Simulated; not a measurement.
**Geometry relaxation of C3H9B**

The run: geometry relaxation of C3H9B. Method and program: RKS PBE0-D4/def2-SVP.

The input holds or restrains some coordinates. Figures and captions count atoms from 1; the log counts them from 0 in places.

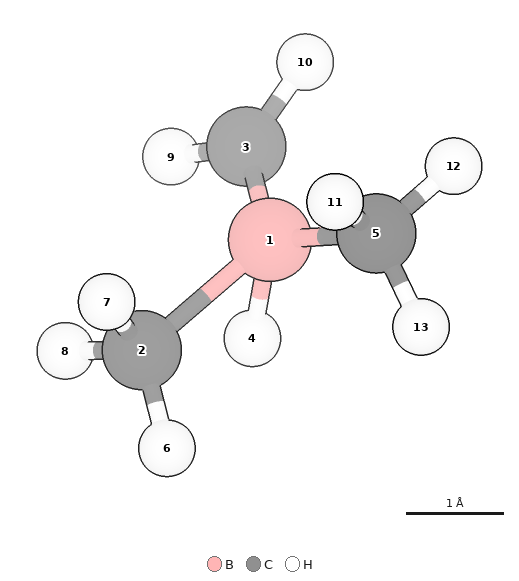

Figure 1. The starting structure (ball-and-stick view, seen at a tilt; atoms are numbered from 1 in the order of the input). Bond lengths as drawn: B–C 1.45 to 1.79 Å, B–H 1.20 Å and C–H 1.08 to 1.09 Å.

### Results in brief

```json
{"quantity": "outcome", "value": "converged under the restraints of the input"}
{"quantity": "total energy", "value": "−3924.0923 eV"}
{"quantity": "mean-field energy", "value": "−3923.9186 eV"}
{"quantity": "dispersion energy", "value": "−0.1737 eV"}
{"quantity": "SCF solution under orbital rotations", "value": "stable"}
{"quantity": "largest force (length of the vector) at the end, held atoms and coordinates included", "value": "0.738 eV/Å"}
{"quantity": "dipole moment", "value": "1.78 D"}
{"quantity": "hardware", "value": "4 threads of Arm Neoverse V1, 23 GiB of memory available, shared host"}
{"quantity": "wall time", "value": "10 s (CPU time 35 s)"}
{"quantity": "peak memory", "value": "0.2 GiB"}
```

### Input file
```yaml
crystal:
  periodic: [false, false, false]
  atoms:
    - {symbol: B, position_ang: [-0.280300, -0.127400, 0.023400]}
    - {symbol: C, position_ang: [1.108200, 0.657100, 0.828800]}
    - {symbol: C, position_ang: [-1.590800, 0.193900, 0.547200]}
    - {symbol: H, position_ang: [0.248900, -0.550100, 1.011000]}
    - {symbol: C, position_ang: [0.085500, -0.740800, -1.411800]}
    - {symbol: H, position_ang: [2.031000, 0.091800, 0.924900]}
    - {symbol: H, position_ang: [1.273600, 1.421800, 0.078200]}
    - {symbol: H, position_ang: [0.866700, 1.141000, 1.768700]}
    - {symbol: H, position_ang: [-1.758200, 0.626600, 1.524500]}
    - {symbol: H, position_ang: [-2.522400, -0.030300, 0.047200]}
    - {symbol: H, position_ang: [0.433700, 0.023600, -2.106400]}
    - {symbol: H, position_ang: [-0.771500, -1.218000, -1.881500]}
    - {symbol: H, position_ang: [0.875800, -1.489200, -1.354100]}
basis:
  gaussian: {orbitals: def2-SVP}
hamiltonian: {xc: pbe0, dispersion: d4}
relax: {f_tol: 0.04, max_steps: 150, escape_saddle: false, constraints: [{distance: [1, 3]}, {distance: [0, 1]}, {distance: [2, 3]}]}
```

Run as:
```bash
dft run in.yaml --threads 4 --pin off --events-out ev --progress --plain --max-ram 9574MiB
```

### The program's output
```
Functional definition: PBE0
  name "PBE0"
  cite "Adamo & Barone, J. Chem. Phys. 110, 6158 (1999) doi:10.1063/1.478522"
  cite "Perdew, Burke & Ernzerhof, Phys. Rev. Lett. 77, 3865 (1996) doi:10.1103/PhysRevLett.77.3865"
  parent pbe
  parameter a = 0.25
  parameter kappa = 0.804
  parameter beta = 0.06672455060314922
  exchange = (1 - a)*pbe_x(kappa = kappa, mu = beta*pi^2/3) + a*exact_x
  correlation = pbe_c(beta = beta)
1156 factors; integrals over basis functions are off by at most 3.2e-4 eV
mean field evaluation 1: about -3915.3920 eV, gradient 5.7e1 eV
mean field evaluation 2: about -3913.4673 eV, gradient 6.1e1 eV
mean field evaluation 4: about -3923.7252 eV, gradient 4.1e0 eV
mean field evaluation 8: about -3923.7649 eV, gradient 4.8e-2 eV
mean field -3923.76494251 eV, -144.1957020140 hartree, gradient 2.5e-5 eV, S^2 0.000000; 0 other end points of the search recorded, 0 dependent functions left out
the calculation of the forces begins
reference -3923.76496901 eV, -144.1957029879 hartree; 16, 16 occupied and 85, 85 virtual orbitals, 1156 factors
relax step   1: F+E_penalty+E_count = -3923.93794593 eV  Δ(F+E_penalty+E_count) = +0.000e0 eV  max|allowed force component| = 2.129e0 eV/Å  Δτ_max = 0.0000 Å  (25 SCF iters, accepted)
  distance C 1 - H 3 held at 1.492959 Å   reaction = +5.2647e-1 eV/Å
  distance B 0 - C 1 held at 1.786629 Å   reaction = -3.4395e-1 eV/Å
  distance C 2 - H 3 held at 2.037926 Å   reaction = -1.4726e-1 eV/Å
these checks for a lower state are left out or cut short: starts, cluster_reference, orbital_swaps, neighbouring_geometries, increment
1156 factors; integrals over basis functions are off by at most 3.5e-4 eV
mean field evaluation 16: about -3923.8489 eV, gradient 3.2e0 eV
mean field -3923.88660658 eV, -144.2001730860 hartree, gradient 6.7e-5 eV, S^2 0.000000; 0 other end points of the search recorded, 0 dependent functions left out
the calculation of the forces begins
reference -3923.88663304 eV, -144.2001740583 hartree; 16, 16 occupied and 85, 85 virtual orbitals, 1156 factors
relax step   2: F+E_penalty+E_count = -3924.05996223 eV  Δ(F+E_penalty+E_count) = -1.220e-1 eV  max|allowed force component| = 8.836e-1 eV/Å  Δτ_max = 0.0635 Å  (26 SCF iters, accepted)
  distance C 1 - H 3 held at 1.492959 Å   reaction = +5.3169e-1 eV/Å
  distance B 0 - C 1 held at 1.786629 Å   reaction = -1.0540e-1 eV/Å
  distance C 2 - H 3 held at 2.037926 Å   reaction = +2.2564e-1 eV/Å
these checks for a lower state are left out or cut short: starts, cluster_reference, orbital_swaps, neighbouring_geometries, increment
1156 factors; integrals over basis functions are off by at most 3.7e-4 eV
mean field -3923.88286415 eV, -144.2000355541 hartree, gradient 7.2e-5 eV, S^2 0.000000; 0 other end points of the search recorded, 0 dependent functions left out
the calculation of the forces begins
reference -3923.88289046 eV, -144.2000365211 hartree; 16, 16 occupied and 85, 85 virtual orbitals, 1156 factors
relax step   3: F+E_penalty+E_count = -3924.05645616 eV  Δ(F+E_penalty+E_count) = +3.506e-3 eV  max|allowed force component| = 7.611e-1 eV/Å  Δτ_max = 0.1030 Å  (25 SCF iters, rejected (line search))
  distance C 1 - H 3 held at 1.492959 Å   reaction = +6.2901e-1 eV/Å
  distance B 0 - C 1 held at 1.786629 Å   reaction = -7.3165e-2 eV/Å
  distance C 2 - H 3 held at 2.037926 Å   reaction = +3.6447e-1 eV/Å
these checks for a lower state are left out or cut short: starts, cluster_reference, orbital_swaps, neighbouring_geometries, increment
1156 factors; integrals over basis functions are off by at most 3.6e-4 eV
mean field -3923.91566965 eV, -144.2012411341 hartree, gradient 4.9e-5 eV, S^2 0.000000; 0 other end points of the search recorded, 0 dependent functions left out
the calculation of the forces begins
reference -3923.91569600 eV, -144.2012421023 hartree; 16, 16 occupied and 85, 85 virtual orbitals, 1156 factors
relax step   4: F+E_penalty+E_count = -3924.08928482 eV  Δ(F+E_penalty+E_count) = -2.932e-2 eV  max|allowed force component| = 2.312e-1 eV/Å  Δτ_max = 0.0503 Å  (26 SCF iters, accepted)
  distance C 1 - H 3 held at 1.492959 Å   reaction = +5.7444e-1 eV/Å
  distance B 0 - C 1 held at 1.786629 Å   reaction = -1.3743e-2 eV/Å
  distance C 2 - H 3 held at 2.037926 Å   reaction = +4.9158e-1 eV/Å
these checks for a lower state are left out or cut short: starts, cluster_reference, orbital_swaps, neighbouring_geometries, increment
1156 factors; integrals over basis functions are off by at most 3.5e-4 eV
mean field evaluation 32: about -3923.9057 eV, gradient 5.0e-2 eV
mean field -3923.90059515 eV, -144.2006871563 hartree, gradient 7.5e-5 eV, S^2 0.000000; 0 other end points of the search recorded, 0 dependent functions left out
the calculation of the forces begins
reference -3923.90062158 eV, -144.2006881278 hartree; 16, 16 occupied and 85, 85 virtual orbitals, 1156 factors
relax step   5: F+E_penalty+E_count = -3924.07426187 eV  Δ(F+E_penalty+E_count) = +1.502e-2 eV  max|allowed force component| = 2.325e-1 eV/Å  Δτ_max = 0.1000 Å  (25 SCF iters, rejected (line search))
  distance C 1 - H 3 held at 1.492959 Å   reaction = +6.9879e-1 eV/Å
  distance B 0 - C 1 held at 1.786629 Å   reaction = -5.8435e-2 eV/Å
  distance C 2 - H 3 held at 2.037926 Å   reaction = +6.8865e-1 eV/Å
these checks for a lower state are left out or cut short: starts, cluster_reference, orbital_swaps, neighbouring_geometries, increment
1156 factors; integrals over basis functions are off by at most 3.5e-4 eV
mean field -3923.91847196 eV, -144.2013441169 hartree, gradient 5.7e-5 eV, S^2 0.000000; 0 other end points of the search recorded, 0 dependent functions left out
the calculation of the forces begins
reference -3923.91849833 eV, -144.2013450860 hartree; 16, 16 occupied and 85, 85 virtual orbitals, 1156 factors
relax step   6: F+E_penalty+E_count = -3924.09212344 eV  Δ(F+E_penalty+E_count) = -2.839e-3 eV  max|allowed force component| = 6.290e-2 eV/Å  Δτ_max = 0.0276 Å  (25 SCF iters, accepted)
  distance C 1 - H 3 held at 1.492959 Å   reaction = +6.0397e-1 eV/Å
  distance B 0 - C 1 held at 1.786629 Å   reaction = -7.8223e-3 eV/Å
  distance C 2 - H 3 held at 2.037926 Å   reaction = +5.7212e-1 eV/Å
these checks for a lower state are left out or cut short: starts, cluster_reference, orbital_swaps, neighbouring_geometries, increment
1156 factors; integrals over basis functions are off by at most 3.5e-4 eV
mean field -3923.91857053 eV, -144.2013477396 hartree, gradient 1.2e-5 eV, S^2 0.000000; 0 other end points of the search recorded, 0 dependent functions left out
the calculation of the forces begins
reference -3923.91859690 eV, -144.2013487086 hartree; 16, 16 occupied and 85, 85 virtual orbitals, 1156 factors
relax step   7: F+E_penalty+E_count = -3924.09222928 eV  Δ(F+E_penalty+E_count) = -1.058e-4 eV  max|allowed force component| = 2.653e-2 eV/Å  Δτ_max = 0.0038 Å  (22 SCF iters, accepted)
  distance C 1 - H 3 held at 1.492959 Å   reaction = +6.0467e-1 eV/Å
  distance B 0 - C 1 held at 1.786629 Å   reaction = -4.7851e-3 eV/Å
  distance C 2 - H 3 held at 2.037926 Å   reaction = +5.6894e-1 eV/Å
```

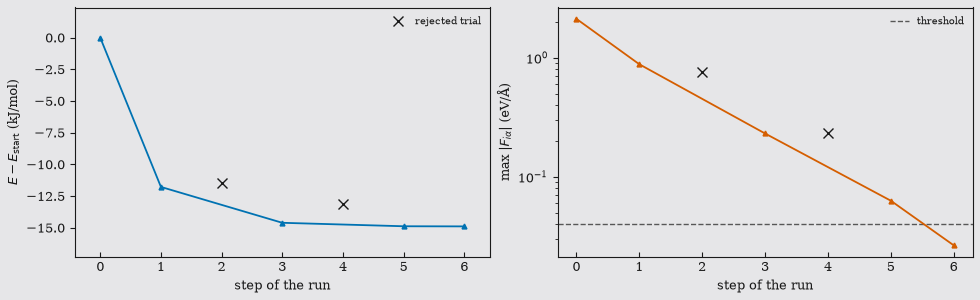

Figure 2. Progress of the restrained relaxation, step by step (the first geometry is step 0 here and step 1 in the log).

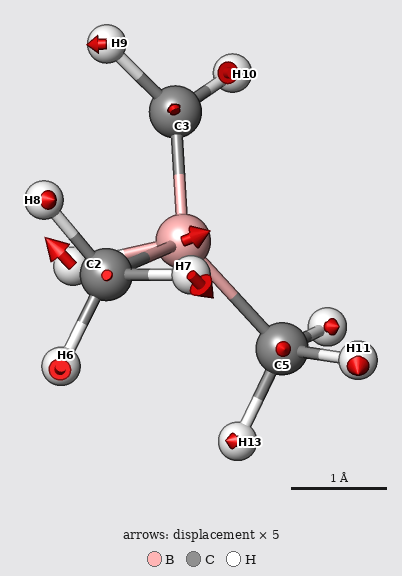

Figure 3. The starting structure with the displacements as red arrows, magnified 5 times (ball-and-stick view, seen at a tilt). The two geometries are laid on each other by the best rigid fit. After 6 geometry steps the energy has fallen by 14.9 kJ/mol. The largest force component left free by the constraints goes from 2.1 to 0.027 eV/Å. The line search rejected the trial steps at points 2, 4 (counted from 0) and went back. The largest move after the best rigid fit is that of H4, 0.087 Å. Largest moves by element: H 0.087 Å, B 0.067 Å, C 0.029 Å. Among the contacts that change: B1–H4 1.198 → 1.306 Å, B1–C5 1.603 → 1.585 Å, C2–H7 1.084 → 1.101 Å, B1–C3 1.447 → 1.460 Å. Among the angles that change: C3–B1–H4 100.4° → 94.8°, B1–C2–H7 96.7° → 92.4°, C3–B1–C5 128.0° → 130.6°. (Atoms are counted from 1 in the order of the input.)

```
1156 factors; integrals over basis functions are off by at most 3.5e-4 eV
mean field -3923.91857053 eV, -144.2013477396 hartree, gradient 1.2e-5 eV, S^2 0.000000; 1 other end points of the search recorded, 0 dependent functions left out
the calculation of the forces begins
reference -3923.91859690 eV, -144.2013487086 hartree; 16, 16 occupied and 85, 85 virtual orbitals, 1156 factors
Total energy: -3924.09225565 eV, -144.2077305498 hartree
Atom 0 at    -0.298347    -0.079933    -0.019894 Å, force    -0.005055     0.000389    -0.005451 eV/Å
Atom 1 at     1.102673     0.645264     0.818720 Å, force    -0.356616    -0.473747     0.114883 eV/Å
Atom 2 at    -1.610485     0.190466     0.560123 Å, force     0.508116    -0.189308     0.174696 eV/Å
Atom 3 at     0.221073    -0.528470     1.090848 Å, force    -0.154801     0.672436    -0.261451 eV/Å
Atom 4 at     0.102154    -0.717548    -1.414308 Å, force    -0.005074     0.002266     0.000704 eV/Å
Atom 5 at     2.011635     0.036412     0.917059 Å, force    -0.002147     0.001685    -0.000930 eV/Å
Atom 6 at     1.271341     1.371516     0.008985 Å, force     0.000167    -0.001195    -0.000028 eV/Å
Atom 7 at     0.884457     1.178397     1.752411 Å, force    -0.001479    -0.000438    -0.003866 eV/Å
Atom 8 at    -1.748004     0.609765     1.564173 Å, force     0.005105    -0.005089    -0.014088 eV/Å
Atom 9 at    -2.550589    -0.079528     0.063381 Å, force     0.006185    -0.004506    -0.005356 eV/Å
Atom 10 at     0.487234     0.047530    -2.112016 Å, force     0.002798    -0.001029     0.000975 eV/Å
Atom 11 at    -0.763758    -1.190592    -1.902532 Å, force     0.002583     0.000633    -0.000706 eV/Å
Atom 12 at     0.890814    -1.483279    -1.326850 Å, force     0.000217    -0.002096     0.000617 eV/Å
Dipole moment:     0.276638     0.103151     0.222318 e Å
```

### Trajectory as extended XYZ (Å, eV, eV/Å), 7 frames, from step=1 to step=7
```
13
Properties=species:S:1:pos:R:3:forces:R:3 step=1 energy=-3923.93795
B    -0.2803   -0.1274    0.0234   -0.2876   0.6925  -2.2838
C     1.1082    0.6571    0.8288   -0.5616  -0.5770   0.0783
C    -1.5908    0.1939    0.5472    0.5213  -0.0642   0.3076
H     0.2489   -0.5501    1.0110    0.6166  -0.1827   1.4884
C     0.0855   -0.7408   -1.4118   -0.0385   0.1605   0.7434
H     2.0310    0.0918    0.9249    0.2612  -0.3578   0.0183
H     1.2736    1.4218    0.0782   -0.0491   0.3182  -0.5315
H     0.8667    1.1410    1.7687   -0.1581   0.1403   0.4253
H    -1.7582    0.6266    1.5245    0.0278   0.1931   0.5576
H    -2.5224   -0.0303    0.0472   -0.4347  -0.2052  -0.3996
H     0.4337    0.0236   -2.1064    0.1735   0.3855  -0.2642
H    -0.7715   -1.2180   -1.8815   -0.4119  -0.1934  -0.1379
H     0.8758   -1.4892   -1.3541    0.3412  -0.3098  -0.0018
13
Properties=species:S:1:pos:R:3:forces:R:3 step=2 energy=-3924.05996
B    -0.2852   -0.0935   -0.0082   -0.0518   0.2864  -0.9329
C     1.1017    0.6622    0.8269   -0.3682  -0.5964   0.0204
C    -1.5919    0.2129    0.5496    0.2614  -0.3171   0.4084
H     0.2388   -0.5376    1.0381    0.1062   0.3244   0.5130
C     0.0978   -0.7343   -1.4171   -0.0349   0.1414   0.2684
H     2.0053    0.0504    0.9341    0.0850   0.0156   0.0028
H     1.2750    1.4020    0.0347    0.0077   0.0321  -0.0810
H     0.8561    1.1683    1.7658   -0.0204   0.0335   0.0616
H    -1.7409    0.5856    1.5698    0.0587   0.1123  -0.0082
H    -2.5347   -0.0398    0.0560   -0.0794  -0.0148  -0.1293
H     0.4612    0.0308   -2.1198    0.0560   0.0809  -0.0949
H    -0.7723   -1.2123   -1.8854   -0.0923  -0.0420  -0.0444
H     0.8893   -1.4946   -1.3445    0.0721  -0.0563   0.0161
13
Properties=species:S:1:pos:R:3:forces:R:3 step=3 energy=-3924.05646 accepted=F
B    -0.2938   -0.0910   -0.0177   -0.1426  -0.1261   0.0064
C     1.1009    0.6421    0.8248   -0.3756  -0.4915   0.0896
C    -1.6067    0.1474    0.5801    0.3918   0.6360   0.2798
H     0.2416   -0.5524    1.0773   -0.1284   0.6916  -0.1648
C     0.1063   -0.7164   -1.4189   -0.0232  -0.0748  -0.0159
H     2.0125    0.0334    0.9301   -0.0477   0.1063  -0.0152
H     1.2607    1.3681    0.0079    0.0257  -0.0773   0.1261
H     0.8599    1.1656    1.7608    0.0615  -0.0065  -0.0837
H    -1.7405    0.6862    1.5476    0.0904  -0.5518  -0.3988
H    -2.5570   -0.0671    0.0652    0.1556  -0.1397   0.1351
H     0.4651    0.0599   -2.1220   -0.0324  -0.0579   0.0577
H    -0.7612   -1.2075   -1.8916    0.0796   0.0372   0.0013
H     0.9125   -1.4684   -1.3436   -0.0548   0.0545  -0.0176
13
Properties=species:S:1:pos:R:3:forces:R:3 step=4 energy=-3924.08929
B    -0.2945   -0.0809   -0.0233   -0.0061   0.0008  -0.0736
C     1.1006    0.6464    0.8233   -0.3308  -0.4583   0.0661
C    -1.6040    0.1917    0.5605    0.3575  -0.1211   0.3535
H     0.2276   -0.5381    1.0760   -0.1476   0.6696  -0.1680
C     0.1033   -0.7180   -1.4198   -0.0174  -0.0180  -0.0119
H     2.0089    0.0364    0.9397   -0.0377   0.0592  -0.0142
H     1.2759    1.3676    0.0069    0.0164  -0.0501   0.0888
H     0.8600    1.1792    1.7535    0.0355  -0.0100  -0.0629
H    -1.7349    0.6276    1.5667    0.0326  -0.1345  -0.2312
H    -2.5519   -0.0832    0.0747    0.0984   0.0409   0.0246
H     0.4801    0.0491   -2.1219   -0.0150  -0.0366   0.0298
H    -0.7668   -1.1956   -1.8995    0.0488   0.0213   0.0032
H     0.8959   -1.4822   -1.3367   -0.0348   0.0368  -0.0042
13
Properties=species:S:1:pos:R:3:forces:R:3 step=5 energy=-3924.07426 accepted=F
B    -0.3022   -0.0742   -0.0103   -0.1301  -0.0262   0.1963
C     1.1127    0.6440    0.8109   -0.3824  -0.5083   0.2603
C    -1.6281    0.1773    0.5515    0.7572  -0.1118   0.0024
H     0.2047   -0.4956    1.1358   -0.1453   0.6452  -0.5321
C     0.1002   -0.7141   -1.3994    0.0309   0.0562  -0.0299
H     2.0155    0.0241    0.8662    0.0322  -0.0623   0.0059
H     1.2669    1.3759    0.0080   -0.0400   0.0664  -0.1207
H     0.9599    1.1839    1.7530   -0.0882  -0.0251   0.0393
H    -1.7901    0.5476    1.5620   -0.0336   0.1886   0.2325
H    -2.5538   -0.0535    0.0162   -0.0681  -0.1565  -0.0247
H     0.4818    0.0483   -2.0993    0.0508   0.0412  -0.0303
H    -0.7589   -1.1913   -1.8918   -0.0464  -0.0344   0.0155
H     0.8914   -1.4722   -1.3028    0.0629  -0.0731  -0.0143
13
Properties=species:S:1:pos:R:3:forces:R:3 step=6 energy=-3924.09212
B    -0.2980   -0.0793   -0.0197   -0.0054   0.0026  -0.0145
C     1.1034    0.6449    0.8193   -0.3526  -0.4735   0.1139
C    -1.6109    0.1905    0.5584    0.4988  -0.1839   0.2128
H     0.2201   -0.5274    1.0922   -0.1599   0.6735  -0.2657
C     0.1021   -0.7167   -1.4143   -0.0054  -0.0020   0.0027
H     2.0113    0.0343    0.9170   -0.0034   0.0055  -0.0034
H     1.2725    1.3709    0.0093    0.0019  -0.0016   0.0014
H     0.8876    1.1786    1.7533   -0.0065  -0.0027  -0.0070
H    -1.7497    0.6116    1.5621    0.0092  -0.0137  -0.0298
H    -2.5511   -0.0833    0.0637    0.0120   0.0005  -0.0130
H     0.4849    0.0484   -2.1133    0.0039  -0.0015   0.0053
H    -0.7640   -1.1912   -1.9010    0.0056   0.0003   0.0006
H     0.8919   -1.4813   -1.3269    0.0019  -0.0037  -0.0034
13
Properties=species:S:1:pos:R:3:forces:R:3 step=7 energy=-3924.09223
B    -0.2983   -0.0799   -0.0199   -0.0051   0.0004  -0.0055
C     1.1027    0.6453    0.8187   -0.3566  -0.4737   0.1149
C    -1.6105    0.1905    0.5601    0.5081  -0.1893   0.1747
H     0.2211   -0.5285    1.0908   -0.1548   0.6724  -0.2615
C     0.1022   -0.7175   -1.4143   -0.0051   0.0023   0.0007
H     2.0116    0.0364    0.9171   -0.0021   0.0017  -0.0009
H     1.2713    1.3715    0.0090    0.0002  -0.0012   0.0000
H     0.8845    1.1784    1.7524   -0.0015  -0.0004  -0.0039
H    -1.7480    0.6098    1.5642    0.0051  -0.0051  -0.0141
H    -2.5506   -0.0795    0.0634    0.0062  -0.0045  -0.0054
H     0.4872    0.0475   -2.1120    0.0028  -0.0010   0.0010
H    -0.7638   -1.1906   -1.9025    0.0026   0.0006  -0.0007
H     0.8908   -1.4833   -1.3269    0.0002  -0.0021   0.0006
```

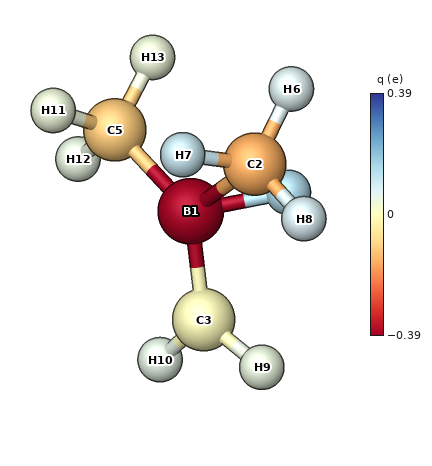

Figure 4. Mulliken charges, as the colour of each atom (ball-and-stick view, seen at a tilt; atoms are numbered from 1 in the order of the input). By element: B −0.38, C −0.15 to −0.01 and H +0.04 to +0.15 e.
